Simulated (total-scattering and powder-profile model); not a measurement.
# When intensities mislead: texture in CrN

CrN (space group C2/m, No. 12); a = 9.748 Å, b = 2.981 Å, c = 4.974 Å and β = 98.0° (computed by DFT). The lines were simulated for X-rays of 0.6887 Å, once for crystallites that point in all directions alike and once for a sample with a preferred orientation. Lines that stand closer than their width are drawn as one, and each pattern is scaled to its own strongest.

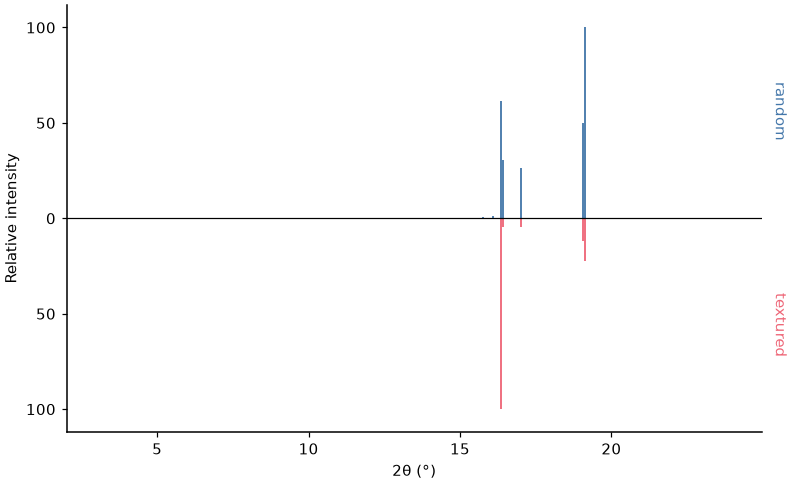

The clearest sign is the peak at 19.1°, (311̄): 100 % of the strongest in the random powder, 22 % in the textured one. The texture follows the March–Dollase function with parameter 0.5, under 1: crystallites lie mostly with (111) planes parallel to the sample's surface, as plates do, and reflections of planes near to them gain. The structure is taken as given: this run doesn't tell whether it is the form that the compound takes at room conditions.
